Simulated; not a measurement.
# Cu₂O: reflectivity and absorption

Cuprite (Cu₂O) in the cubic space group Pn3̄m, a = 4.260 Å. The program computed the response with PBEsol+U (U of 6 eV on Cu d), from independent transitions between the bands, on a mesh of 6 × 6 × 6 k-points with the bands interpolated in between, with Gaussian lines of 0.17 eV full width. The curves follow from the dielectric function.

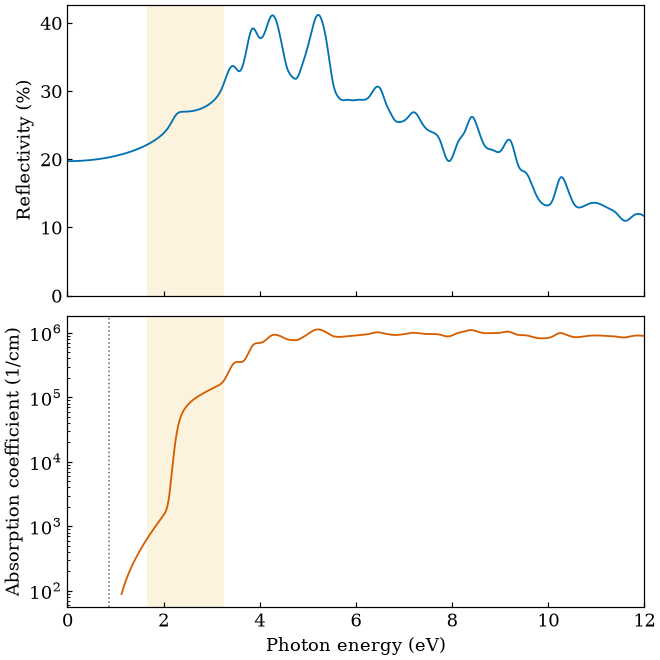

At normal incidence a surface in air reflects 19.7 % of light far below the gap, as long as the ions hold still. The dotted line marks the smallest vertical gap, 0.87 eV. The absorption curve is drawn from 1.1 eV on, since nearer the gap the width of the lines shapes it. Visible light is shaded.

Excitons are missing, so measured absorption is stronger near its onset. Local fields are left out too. The gap depends on the value chosen for U.

Cost of the run (SCF, optical response and bands, PBEsol+U, Cu2O, 6 atoms, k-mesh 5×5×5, cutoff 420 eV, dense mesh 6×6×6): 30 s of wall time on 4 threads of Arm Neoverse V1, shared host.
